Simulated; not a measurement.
# Phonon dispersion of AlAs by LDA and PBE

AlAs in the cubic space group F4̄3m. Each set was computed in Quantum ESPRESSO at the lattice constants that its functional gives at zero pressure. Both runs share their settings: phonons from the forces in 3 × 3 × 3 supercells with displaced atoms (a plane-wave cutoff of 544 eV and 6 × 6 × 6 k-points for the unit cell).

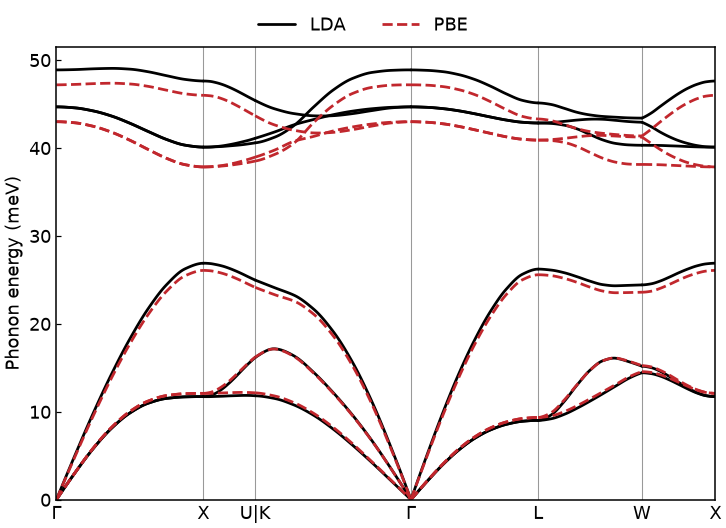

| functional | lattice constants | highest frequency on the path |
| --- | --- | --- |
| LDA | a = 5.636 Å | 49.0 meV |
| PBE | a = 5.734 Å | 47.4 meV |

The larger the cell, the lower the top of the spectrum: from LDA to PBE the volume grows by 5.3 % and the highest frequency falls by 3.4 %.

Wall times in the study that this comes from, which may hold more runs than are used here (AlAs, cutoff 40 Ry), on shared hosts:

| program | run | level | atoms | k-mesh | supercell | hardware | wall time |
| --- | --- | --- | --- | --- | --- | --- | --- |
| Quantum ESPRESSO's pw.x | SCF | LDA | 2 | 6×6×6 | – | 8 MPI ranks of Arm Neoverse V2 | 1.3 s |
| Quantum ESPRESSO's pw.x | cell relaxation | LDA | 2 | 8×8×8 | – | 8 MPI ranks of Arm Neoverse V2 | 4.7 s |
| Quantum ESPRESSO's pw.x | SCF | LDA | 2 | 8×8×8 | – | 8 MPI ranks of Arm Neoverse V2 | 1.7 s |
| Quantum ESPRESSO's ph.x | phonons by linear response | LDA | 2 | 8×8×8 | – | 8 MPI ranks of Arm Neoverse V2 | 15 s |
| Quantum ESPRESSO's pw.x | SCF | LDA | 54 in the unit cell | 2×2×2 | 3×3×3 | 4 MPI ranks of Arm Neoverse V2 | 13 min |
| Quantum ESPRESSO's pw.x | SCF | PBE | 2 | 6×6×6 | – | 8 MPI ranks of Arm Neoverse V2 | 1.4 s |
| Quantum ESPRESSO's pw.x | cell relaxation | PBE | 2 | 8×8×8 | – | 8 MPI ranks of Arm Neoverse V2 | 5.8 s |
| Quantum ESPRESSO's pw.x | SCF | PBE | 2 | 8×8×8 | – | 8 MPI ranks of Arm Neoverse V2 | 2.2 s |
| Quantum ESPRESSO's ph.x | phonons by linear response | PBE | 2 | 8×8×8 | – | 8 MPI ranks of Arm Neoverse V2 | 17 s |
| Quantum ESPRESSO's pw.x | SCF | PBE | 54 in the unit cell | 2×2×2 | 3×3×3 | 4 MPI ranks of Arm Neoverse V2 | 14 min |

Each time is that of one step. Some steps read the files of earlier runs, which need not all be listed here.

[This study's Quantum ESPRESSO runs used version 7.5.]
